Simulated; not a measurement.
```yaml
crystal:
  lattice:
    - [6.16037, 0.00000, -0.67764]
    - [0.00000, -6.16037, 0.00000]
    - [-2.74136, 0.00000, -2.82360]
  atoms:
    - { symbol: Ca, position: [0.50000, 0.50000, 0.00000] }
    - { symbol: Ca, position: [0.00000, 0.00000, 0.00000] }
    - { symbol: Zn, position: [0.00000, 0.50000, 0.00000] }
    - { symbol: Zn, position: [0.50000, 0.00000, 0.00000] }
```

Space group C2/m; a structure from a database of computed crystals, not necessarily the ambient phase; changed on purpose from its base cell (engineering shear strain xz -0.2200, normal strain along z +0.0267).

All numbers below come from DFT PBE, scalar-relativistic, plane waves, PAW.

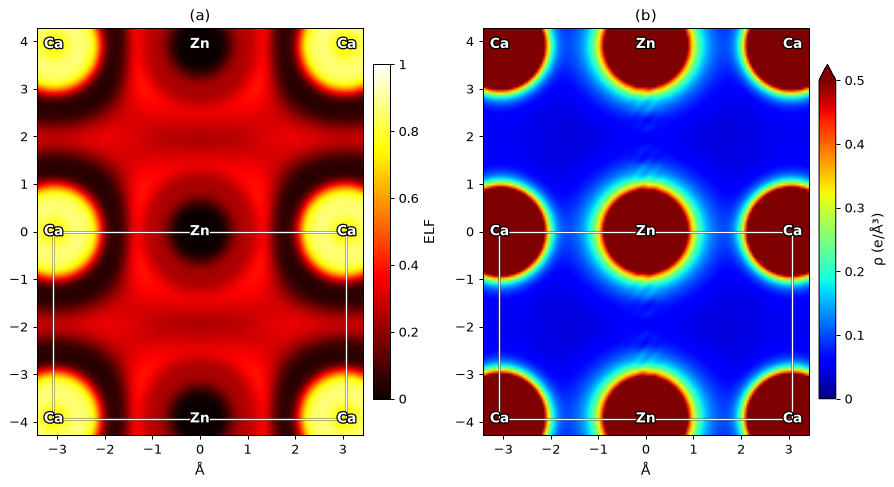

CaZn. (a) ELF; (b) valence electron density on the (100) plane of the conventional cell.

The density is the valence pseudo-density of a PAW calculation; it isn't the true density close to the nuclei.

**What does the map show?**

- The section cuts through Ca and Zn sites.
- Ca–Zn (3.08 Å): ρ is about 0.11 e/Å³ halfway; the ELF is about 0.20 at the midpoint (no shared electron pair shows on this line).
- Between the atoms the lowest density in this plane is 0.04 e/Å³.
- The features right at Ca lie inside the PAW spheres, where the map follows smoothed inner orbitals and isn't to be read closely.

**Does the calculation give a band gap?**

It is metallic or semimetallic at this level of theory: no gap opens.

The PBE single point behind this (2 atoms in its input) took 33 s (wall time) on one thread of Arm Neoverse V2, with a peak memory of 0.7 GiB. Launch command: `dft run input.yaml --threads 1 --pin off --max-ram 2048MiB --backend cpu --events-out ev --progress --plain --runs-dir out`. The host was shared, so the time is rough. The program was a development build.
